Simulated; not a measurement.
## The GaAs/GaP superlattice along [001]: levels across the interface

How do the two sides of the GaAs/GaP superlattice along [001] line up?

Method: DFT, LDA, plane-wave PAW, default files, scalar-relativistic.

## Step 1: The starting structure

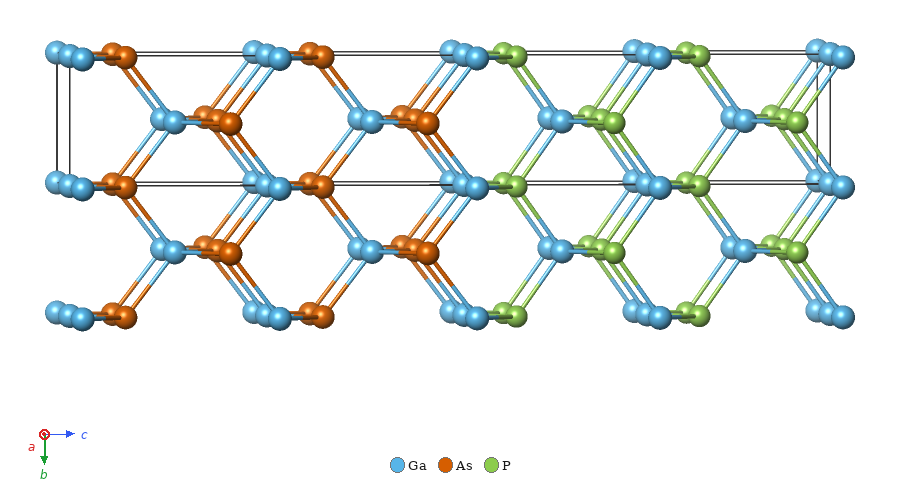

The starting structure, seen from the side, with the c axis across the page (gallium blue, arsenic orange, phosphorus green). 2×2×1 cells are drawn. Some periodic images of atoms are drawn too.

The cell holds 16 atoms: 8 Ga, 4 As and 4 P. Its edges and angles: a = 3.854 Å, b = 3.854 Å, c = 22.655 Å, α = 90.0°, β = 90.0°, γ = 90.0°. It derives from GaAs and GaP. How the cell was made: superlattice; lower half GaAs; upper half GaP; 8 atomic planes a side; in-plane lattice 5.4505 Å as the cubic edge; in-plane lattice (Å): 5.4505. The structure's axis is c.

## Step 2: Relaxing the atoms

Atoms near a foreign or missing neighbour move off the ideal sites, so they are relaxed first.

Input file input.yaml:

```yaml
crystal:
  lattice:
    - [3.8540855109, 0.0, 0.0]
    - [0.0, 3.8540855109, 0.0]
    - [0.0, 0.0, 22.65544]
  atoms:
    - { symbol: Ga, position: [0.0, 0.0, 0.0] }
    - { symbol: As, position: [0.5, 0.0, 0.0648544014] }
    - { symbol: Ga, position: [0.5, 0.5, 0.1297088028] }
    - { symbol: As, position: [0.0, 0.5, 0.1945632042] }
    - { symbol: Ga, position: [0.0, 0.0, 0.2594176057] }
    - { symbol: As, position: [0.5, 0.0, 0.3242720071] }
    - { symbol: Ga, position: [0.5, 0.5, 0.3891264085] }
    - { symbol: As, position: [0.0, 0.5, 0.4539808099] }
    - { symbol: Ga, position: [0.0, 0.0, 0.5188352113] }
    - { symbol: P, position: [0.5, 0.0, 0.5789808099] }
    - { symbol: Ga, position: [0.5, 0.5, 0.6391264085] }
    - { symbol: P, position: [0.0, 0.5, 0.6992720071] }
    - { symbol: Ga, position: [0.0, 0.0, 0.7594176057] }
    - { symbol: P, position: [0.5, 0.0, 0.8195632042] }
    - { symbol: Ga, position: [0.5, 0.5, 0.8797088028] }
    - { symbol: P, position: [0.0, 0.5, 0.9398544014] }
kpoints:
  mp_grid: { grid: [6, 6, 1] }
scf:
  occupations: { method: fermi_dirac, width: 0.02 }
  n_extra_bands: 16
hamiltonian:
  xc: lda
  pseudopotentials: { kind: paw }
output:
  forces: true
relax:
  f_tol: 0.03
  max_steps: 40
  cell: { fix: [a, b, angles] }
```

On the command line:

```
dft run input.yaml --threads 3 --pin off --max-ram 8192MiB --backend cpu --events-out ev --progress --plain --runs-dir out
```

Numbers of over 12 decimals in the logs are rounded to 6 here.

The log of the run:

```text
scf.n_extra_bands = 16 over 92 filled bands (N_el = 184.0): the run solves 108 bands
Engine: dft, x86_64-unknown-linux-gnu
Pseudopotentials: kind: paw
Pseudopotential: Ga, paw, valence charge 13, recommended cutoff 420 eV (normal), Ga.paw
Pseudopotential: As, paw, valence charge 15, recommended cutoff 420 eV (normal), As.paw
Pseudopotential: P, paw, valence charge 5, recommended cutoff 420 eV (normal), P.paw
Functional definition: SPW92
  exchange = slater_x
  correlation = pw_c
Crystal: 16 atoms, lattice volume = 336.523 Å³
Basis set: ecut = 420 eV, 6643 PW (Γ)
Bands: 108, of which v1, the nominal top of the filled ones, is band 92 counted from 1 (91 counted from 0)
Symmetry: 8 space group operations
Space group: P-4m2 (ITA 115), of the structure as read, at distance tolerance 7.0e-5 Å
k-points: 10 of 36
Non-local potential: Ga, projectors of the file, l = 0: 2, l = 1: 2, l = 2: 3, l = 3: 1
Non-local potential: As, projectors of the file, l = 0: 2, l = 1: 2, l = 2: 3, l = 3: 1
Non-local potential: P, projectors of the file, l = 0: 2, l = 1: 2, l = 2: 2
PAW form: soft (Blöchl's): semilocal exchange-correlation on the pseudo side does not see the compensation charge
PAW frozen core: Ga, regenerated for the run's functional, and the local potential with it (the file was generated under x = pbe(κ = 0.804, μ = 0.219515), c = pbe(β = 0.066725))
PAW frozen core: As, regenerated for the run's functional, and the local potential with it (the file was generated under x = pbe(κ = 0.804, μ = 0.219515), c = pbe(β = 0.066725))
PAW frozen core: P, regenerated for the run's functional, and the local potential with it (the file was generated under x = pbe(κ = 0.804, μ = 0.219515), c = pbe(β = 0.066725))
PAW one-centre angular grid: Ga, 590 points (default); XC on 64 Gauss nodes
PAW one-centre angular grid: As, 590 points (default); XC on 64 Gauss nodes
PAW one-centre angular grid: P, 110 points (default); XC on 64 Gauss nodes
Initial density: superposition of atomic densities (neutral atoms: chi_scale 0, normalization atom), corrected by the library's trained network
Initial wavefunctions: pseudopotential atomic-orbital guess
Functional: x = slater, c = lda
SCF iter   1: F=—  HF=-51660.034242 eV  |F-HF|=—  |Δ(HF+E_count)|=         —  Δρ=5.74e-3  dr2=1.30e-1  ethr=1.77e-3  ⟨swp⟩=7.2  Hψ=4200  notcnv=0  defer=3
preconditioner: auto → Resta (q_TF=auto, 2.467 Å⁻¹)  ε∞=4.0  [insulator: Δε(μ)=0.856 eV  Ē_g=13.915 eV  σ=0.020 eV  W_gap=1.00  n_scr=96 (ndim 8)  ℏωp=24.3 eV  f_vac=0.037  D(μ)=0.00/eV (n_scr^D=0)  ε∞_Penn≈4.0]
SCF iter   2: F=—  HF=-51659.992252 eV  |F-HF|=—  |Δ(HF+E_count)|=   4.20e-2  Δρ=3.11e-3  dr2=2.88e-2  ethr=7.09e-5  ⟨swp⟩=2.5  Hψ=1512  notcnv=0  defer=90
SCF iter   3: F=—  HF=-51659.987664 eV  |F-HF|=—  |Δ(HF+E_count)|=   4.59e-3  Δρ=1.28e-3  dr2=7.79e-3  ethr=1.57e-5  ⟨swp⟩=2.8  Hψ=1315  notcnv=0  defer=90
SCF iter   4: F=—  HF=-51659.986794 eV  |F-HF|=—  |Δ(HF+E_count)|=   8.70e-4  Δρ=3.08e-4  dr2=3.57e-4  ethr=4.24e-6  ⟨swp⟩=3.0  Hψ=1407  notcnv=0  defer=90
SCF iter   5: F=—  HF=-51659.986774 eV  |F-HF|=—  |Δ(HF+E_count)|=   2.04e-5  Δρ=1.22e-4  dr2=4.95e-5  ethr=1.94e-7  ⟨swp⟩=2.2  Hψ=1930  notcnv=0  defer=90
SCF iter   6: F=—  HF=-51659.986583 eV  |F-HF|=—  |Δ(HF+E_count)|=   1.91e-4  Δρ=4.31e-5  dr2=8.16e-6  ethr=2.69e-8  ⟨swp⟩=2.0  Hψ=2000  notcnv=0  defer=90
SCF iter   7: F=—  HF=-51659.986583 eV  |F-HF|=—  |Δ(HF+E_count)|=   2.65e-8  Δρ=1.54e-5  dr2=1.16e-6  ethr=4.43e-9  ⟨swp⟩=2.0  Hψ=1673  notcnv=0  defer=90
SCF iter   8: F=-51659.986582 eV  HF=-51659.986582 eV  |F-HF|=2.75e-9  |Δ(HF+E_count)|=   3.27e-7  Δρ=4.80e-6  dr2=7.97e-8  ethr=5.43e-11  ⟨swp⟩=4.0  Hψ=4971  notcnv=0
SCF 1 converged in 8 iterations: F = -51659.986582 eV  dr2 = 7.97e-8
  greatest PAW one-centre occupation: 0.999 electrons in one spin orbital (limit 2), on the As atom at site 5 (counted from 0), in its partial waves of l = 2
relax step   1: F+E_penalty+E_count = -51659.98658221 eV  Δ(F+E_penalty+E_count) = +0.000e0 eV  max|allowed force component| = 4.701e-2 eV/Å  Δτ_max = 0.0000 Å  P = -1.095 GPa  Ω = 336.523 Å³  fix = [a, b, alpha, beta, gamma]  reactions: a -0.057, b -0.057 GPa  (8 SCF iters, dr2 threshold 1.00e-7 eV, accepted)
Crystal: 16 atoms, lattice volume = 328.897 Å³
Basis set: ecut = 420 eV, 6465 PW (Γ)
Initial density: handed on by an earlier stage of this run
Initial wavefunctions: those handed on with the density
iter 1 solved again at ethr=9.32e-6 eV; its pass at ethr=3.10e-3 eV (dr2=1.72e-2 eV) is discarded
SCF iter   1: F=—  HF=-51660.070906 eV  |F-HF|=—  |Δ(HF+E_count)|=         —  Δρ=1.91e-3  dr2=1.72e-2  ethr=9.32e-6  ⟨swp⟩=3.8  Hψ=5452  notcnv=0
preconditioner: auto → Resta (q_TF=auto, 2.477 Å⁻¹)  ε∞=4.1  [insulator: Δε(μ)=1.089 eV  Ē_g=14.001 eV  σ=0.020 eV  W_gap=1.00  n_scr=96 (ndim 8)  ℏωp=24.6 eV  f_vac=0.020  D(μ)=0.00/eV (n_scr^D=0)  ε∞_Penn≈4.1]
SCF iter   2: F=—  HF=-51660.068121 eV  |F-HF|=—  |Δ(HF+E_count)|=   2.79e-3  Δρ=1.15e-3  dr2=4.01e-3  ethr=9.32e-6  ⟨swp⟩=3.6  Hψ=1354  notcnv=0
SCF iter   3: F=—  HF=-51660.067432 eV  |F-HF|=—  |Δ(HF+E_count)|=   6.89e-4  Δρ=4.80e-4  dr2=1.05e-3  ethr=2.18e-6  ⟨swp⟩=2.0  Hψ=1198  notcnv=0
SCF iter   4: F=—  HF=-51660.067107 eV  |F-HF|=—  |Δ(HF+E_count)|=   3.25e-4  Δρ=7.96e-5  dr2=2.52e-5  ethr=5.71e-7  ⟨swp⟩=2.1  Hψ=1395  notcnv=0
SCF iter   5: F=—  HF=-51660.067108 eV  |F-HF|=—  |Δ(HF+E_count)|=   1.15e-6  Δρ=3.89e-5  dr2=4.18e-6  ethr=1.37e-8  ⟨swp⟩=2.4  Hψ=2012  notcnv=0
SCF iter   6: F=-51660.067106 eV  HF=-51660.067106 eV  |F-HF|=3.74e-7  |Δ(HF+E_count)|=   1.57e-6  Δρ=1.55e-5  dr2=6.64e-7  ethr=8.70e-10  ⟨swp⟩=5.1  Hψ=4498  notcnv=0
SCF 2 converged in 6 iterations: F = -51660.067106 eV  dr2 = 6.64e-7
relax step   2: F+E_penalty+E_count = -51660.06710612 eV  Δ(F+E_penalty+E_count) = -8.052e-2 eV  max|allowed force component| = 3.869e-2 eV/Å  Δτ_max = 0.0202 Å  P = +0.792 GPa  Ω = 328.897 Å³  energy of the carried Pulay correction = +1.806e-3 eV  fix = [a, b, alpha, beta, gamma]  reactions: a +1.230, b +1.230 GPa  (6 SCF iters, dr2 threshold 1.60e-6 eV, accepted)
Crystal: 16 atoms, lattice volume = 328.666 Å³
iter 1 solved again at ethr=3.26e-7 eV; its pass at ethr=3.10e-3 eV (dr2=5.99e-4 eV) is discarded
SCF iter   1: F=—  HF=-51660.067889 eV  |F-HF|=—  |Δ(HF+E_count)|=         —  Δρ=6.48e-4  dr2=6.37e-4  ethr=3.26e-7  ⟨swp⟩=3.9  Hψ=4776  notcnv=0
preconditioner: auto → Resta (q_TF=auto, 2.477 Å⁻¹)  ε∞=4.1  [insulator: Δε(μ)=1.106 eV  Ē_g=14.003 eV  σ=0.020 eV  W_gap=1.00  n_scr=96 (ndim 8)  ℏωp=24.6 eV  f_vac=0.024  D(μ)=0.00/eV (n_scr^D=0)  ε∞_Penn≈4.1]
SCF iter   2: F=—  HF=-51660.067783 eV  |F-HF|=—  |Δ(HF+E_count)|=   1.06e-4  Δρ=3.27e-4  dr2=1.68e-4  ethr=3.26e-7  ⟨swp⟩=1.5  Hψ=1109  notcnv=0
SCF iter   3: F=—  HF=-51660.067761 eV  |F-HF|=—  |Δ(HF+E_count)|=   2.20e-5  Δρ=9.42e-5  dr2=6.28e-5  ethr=9.14e-8  ⟨swp⟩=2.3  Hψ=1567  notcnv=0
SCF iter   4: F=—  HF=-51660.067566 eV  |F-HF|=—  |Δ(HF+E_count)|=   1.95e-4  Δρ=1.70e-5  dr2=2.22e-6  ethr=3.41e-8  ⟨swp⟩=2.0  Hψ=1203  notcnv=0
SCF iter   5: F=—  HF=-51660.067566 eV  |F-HF|=—  |Δ(HF+E_count)|=   2.29e-7  Δρ=6.53e-6  dr2=3.18e-7  ethr=1.21e-9  ⟨swp⟩=2.6  Hψ=2016  notcnv=0
SCF iter   6: F=-51660.067566 eV  HF=-51660.067566 eV  |F-HF|=1.17e-8  |Δ(HF+E_count)|=   4.44e-8  Δρ=2.37e-6  dr2=1.62e-8  ethr=5.08e-11  ⟨swp⟩=5.1  Hψ=4043  notcnv=0
SCF 3 converged in 6 iterations: F = -51660.067566 eV  dr2 = 1.62e-8
relax step   3: F+E_penalty+E_count = -51660.06756558 eV  Δ(F+E_penalty+E_count) = -4.595e-4 eV  max|allowed force component| = 3.136e-3 eV/Å  Δτ_max = 0.0101 Å  P = +0.851 GPa  Ω = 328.666 Å³  energy of the carried Pulay correction = +1.862e-3 eV  fix = [a, b, alpha, beta, gamma]  reactions: a +1.274, b +1.274 GPa  (6 SCF iters, dr2 threshold 9.36e-8 eV, accepted)
Initial wavefunctions: pseudopotential atomic-orbital guess (no wavefunctions were taken with the density)
iter 1 solved again at ethr=8.90e-7 eV; its pass at ethr=3.10e-3 eV (dr2=1.64e-3 eV) is discarded
SCF iter   1: F=—  HF=-51660.066019 eV  |F-HF|=—  |Δ(HF+E_count)|=         —  Δρ=2.87e-5  dr2=5.92e-7  ethr=8.90e-7  ⟨swp⟩=3.4  Hψ=6783  notcnv=0
eigensolver tolerance schedule: the retry pair's looser diagonalisation over-reported the residual by 2765.62 of it (diagonalisation noise at 3.87 of the residual, at the tolerance the schedule requests for it); recorded, not acted on — ethr = c·dr2/N_el stays at c = 1.0e-1
preconditioner: auto → Resta (q_TF=auto, 2.477 Å⁻¹)  ε∞=4.1  [insulator: Δε(μ)=1.105 eV  Ē_g=14.003 eV  σ=0.020 eV  W_gap=1.00  n_scr=96 (ndim 8)  ℏωp=24.6 eV  f_vac=0.025  D(μ)=0.00/eV (n_scr^D=0)  ε∞_Penn≈4.1]
SCF iter   2: F=—  HF=-51660.065842 eV  |F-HF|=—  |Δ(HF+E_count)|=   1.76e-4  Δρ=1.94e-5  dr2=4.28e-7  ethr=3.22e-10  ⟨swp⟩=3.7  Hψ=2753  notcnv=0
SCF iter   3: F=—  HF=-51660.065842 eV  |F-HF|=—  |Δ(HF+E_count)|=   5.40e-8  Δρ=5.01e-6  dr2=3.09e-8  ethr=2.32e-10  ⟨swp⟩=2.0  Hψ=1608  notcnv=0
SCF iter   4: F=—  HF=-51660.065842 eV  |F-HF|=—  |Δ(HF+E_count)|=   2.68e-8  Δρ=9.05e-7  dr2=4.95e-9  ethr=1.68e-11  ⟨swp⟩=2.0  Hψ=2018  notcnv=0
SCF iter   5: F=—  HF=-51660.065842 eV  |F-HF|=—  |Δ(HF+E_count)|=  9.17e-10  Δρ=4.07e-7  dr2=3.61e-10  ethr=2.69e-12  ⟨swp⟩=2.2  Hψ=1765  notcnv=0
SCF iter   6: F=-51660.065842 eV  HF=-51660.065842 eV  |F-HF|=1.02e-10  |Δ(HF+E_count)|=  5.09e-10  Δρ=1.64e-7  dr2=1.26e-10  ethr=1.00e-12  ⟨swp⟩=4.7  Hψ=3906  notcnv=0
SCF 4 converged in 6 iterations: F = -51660.065842 eV  dr2 = 1.26e-10
relax step   4: F+E_penalty+E_count = -51660.06584234 eV  Δ(F+E_penalty+E_count) = +1.723e-3 eV  max|allowed force component| = 3.119e-3 eV/Å  Δτ_max = 0.0000 Å  P = +0.849 GPa  Ω = 328.666 Å³  fix = [a, b, alpha, beta, gamma]  reactions: a +1.274, b +1.274 GPa  stress off target by 2.47e-4 GPa on what of the cell is left free  SCF on the basis re-selected at this cell (its energy is not comparable with the rows above)  (6 SCF iters)
basis re-selected at this cell: Δ(F+E_penalty+E_count) = +1.723e-3 eV, ΔP = -0.002 GPa vs the last step (what re-selecting the basis moved, of the pressure what is left beyond the Pulay correction that the steps carried, after the strain that the cell walked since its last selection, with what the two solves' SCF thresholds leave and, on support functions, any second-order correction that the steps lacked; it is no measure of the basis error at this ecutwfc). The dense FFT grid was sized anew with the basis: this SCF ran on 27×27×150 points, the steps before it on 27×27×160, so part of this shift can come from that change (see relax.cell in the input reference). [rest of the remark cut]
SCF converged after 6 iterations
Free energy (F): -51660.065842 eV
Harris-Foulkes:  -51660.065842 eV  (|F-HF|=1.02e-10)
Internal energy: -51660.065842 eV  (E = F + TS)
E sigma→0 (E₀):  -51660.065842 eV
Fermi energy:    8.602346 eV
--- Per-component energies (eV) ---
  E_band       = -1476.808154
  E_kinetic    = 1637.013845
  E_local      = -30792.759634  (includes V_loc(G=0)·N_el)
  E_nonlocal   = 893.957852
  E_hartree    = 15130.019437
  E_xc         = -1117.159021
  E_vxc        = -1038.633441  (∫ρ·V_xc dr)
  E_paw        = -24477.740300  (= ΣΔE_a)
  E_vpaw       = -2436.425320  (= ΣTr[D̂ρ^β])
  E_aug_tail   = -0.000996  (compensation charges beyond the density's cutoff)
  E_ewald      = -12955.995190
  E_core_change = 22.598165  (= ΣΔE_core)
  E_smearing   = -0.000000  (= −TS)
  E_closure    = -0.000000  (closes the sum)
  Σ components = -51660.065842   (vs F -51660.065842, Δ=0.00e0)
--- Forces (eV/Å), atoms counted from 1 ---
  atom   1  Ga    -0.00000000     0.00000000     0.00049196
  atom   2  As     0.00000000     0.00000000     0.00268491
  atom   3  Ga    -0.00000000     0.00000000    -0.00097089
  atom   4  As     0.00000000     0.00000000    -0.00041514
  atom   5  Ga    -0.00000000     0.00000000     0.00000000
  atom   6  As     0.00000000     0.00000000     0.00041514
  atom   7  Ga    -0.00000000     0.00000000     0.00097089
  atom   8  As     0.00000000     0.00000000    -0.00268491
  atom   9  Ga    -0.00000000     0.00000000    -0.00049196
  atom  10  P      0.00000000     0.00000000    -0.00311888
  atom  11  Ga    -0.00000000     0.00000000     0.00096498
  atom  12  P      0.00000000     0.00000000    -0.00004253
  atom  13  Ga    -0.00000000     0.00000000     0.00000000
  atom  14  P      0.00000000     0.00000000     0.00004253
  atom  15  Ga    -0.00000000     0.00000000    -0.00096498
  atom  16  P      0.00000000     0.00000000     0.00311888
  max |Σ_I F_I| component: 1.36e-16 eV/Å
--- Stress (GPa, compression-positive) ---
        1.273581       0.000000       0.000000
        0.000000       1.273581       0.000000
        0.000000       0.000000      -0.000247
  P = ⅓ Tr σ = 0.8490 GPa (8.490 kbar)
--- Relaxed structure (3 steps of the walk, 3 accepted, 1 SCFs on fresh bases) ---
  F+E_penalty+E_count = -51660.06584234 eV   max|allowed force component| = 3.119e-3 eV/Å   (the final SCF, on the basis selected at the relaxed cell)
  cell:  # Å, volume = 328.6662 Å³
    - [3.8540855109, 0.0, 0]
    - [0.0, 3.8540855109, 0.0]
    - [0, 0.0, 22.126481]
  atoms:
    - { symbol: Ga, position: [0, 0.0, 0.00044926] }
    - { symbol: As, position: [0.5, 0.0, 0.065222] }
    - { symbol: Ga, position: [0.5, 0.5, 0.129897] }
    - { symbol: As, position: [0, 0.5, 0.194658] }
    - { symbol: Ga, position: [0, 0.0, 0.259418] }
    - { symbol: As, position: [0.5, 0.0, 0.324177] }
    - { symbol: Ga, position: [0.5, 0.5, 0.388939] }
    - { symbol: As, position: [0, 0.5, 0.453613] }
    - { symbol: Ga, position: [0, 0.0, 0.518386] }
    - { symbol: P, position: [0.5, 0.0, 0.578616] }
    - { symbol: Ga, position: [0.5, 0.5, 0.638936] }
    - { symbol: P, position: [0, 0.5, 0.699174] }
    - { symbol: Ga, position: [0, 0.0, 0.759418] }
    - { symbol: P, position: [0.5, 0.0, 0.819661] }
    - { symbol: Ga, position: [0.5, 0.5, 0.879899] }
    - { symbol: P, position: [0, 0.5, 0.940219] }
```

Elapsed: 60 s, on 3 threads of Intel Xeon at 2.80GHz (Skylake/Cascade Lake), shared host; peak memory 0.96 GiB; 98 s of CPU time.

The steps of the relaxation:

| step | energy less that of the first step (eV) | largest force component (eV/Å) | pressure (GPa) | volume (Å³) |
| --- | --- | --- | --- | --- |
| 1 | 0.0000 | 0.0470 | -1.10 | 336.52 |
| 2 | -0.0805 | 0.0387 | 0.79 | 328.90 |
| 3 | -0.0810 | 0.0031 | 0.85 | 328.67 |
| 4* | -0.0793 | 0.0031 | 0.85 | 328.67 |

Relaxation steps marked * repeat the geometry before them on a plane-wave basis chosen anew for their cell, so energy and pressure can jump there.

Forces are held to the 8 operations that the run works with; a distortion that breaks them can't arise in this run.

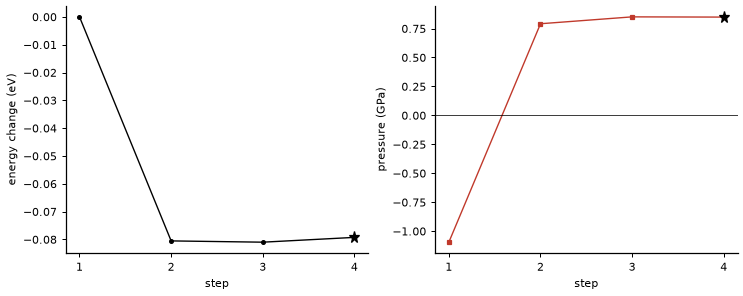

Energy and pressure along the relaxation. Stars mark steps on a basis chosen anew.

| cell as run | before | after | change |
| --- | --- | --- | --- |
| a (Å) | 3.854 | 3.854 | +0.0 % |
| b (Å) | 3.854 | 3.854 | +0.0 % |
| c (Å) | 22.655 | 22.126 | -2.3 % |
| volume (Å³/atom) | 21.03 | 20.54 | -2.3 % |

Numbers from this step:

```
free energy         : -51660.0658 eV
Fermi energy        : 8.602 eV
gap by band count   : 1.105 eV
symmetry operations : 8
pressure            : 0.8490 GPa
```

The relaxation ends with a largest force component of 0.0031 eV/Å.

(Part 1 of 3 ends here.)

[Logs are printed without paths, hosts, clocks, repeated set-up lines and the standing remarks that a program may print on its own settings, such as how far it seeks lower states.]

[Hosts, paths, dates, database ids (printed as entryN), source tags and the programs' standing remarks are cut or masked in the printed files.]

[Maps of the electrostatic potential energy from the program leave out the sawtooth potential of an applied field or a dipole correction, so their vacuum need not be flat; work functions include it.]
